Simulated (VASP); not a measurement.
# Zone-centre vibrations of AlAs

AlAs, cubic, space group F4̄3m (No. 216), a = 5.638 Å. The modes were computed with LDA in VASP (10 × 10 × 10 k-points), at the computed lattice constants. Each line is drawn with a width of 12 cm⁻¹, chosen for the plot; the lines are those of transverse modes, and the longitudinal ones of polar modes lie higher.

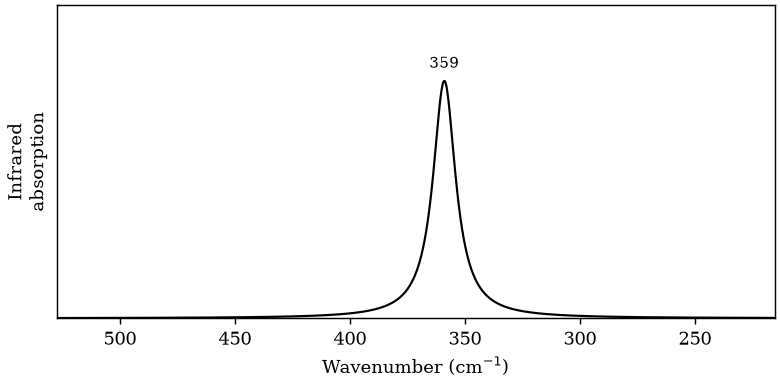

With two atoms in the primitive cell there are 3 optical modes. The two transverse ones lie at 359.0 cm⁻¹; the longitudinal one is lifted by its electric field.

The run (VASP, DFPT phonons and dielectric response, LDA, AlAs, 2 atoms, k-mesh 10×10×10, cutoff 450 eV) took 3 min on 2 MPI ranks of Intel Xeon Platinum 8259CL at 2.50GHz (Skylake/Cascade Lake), shared host.
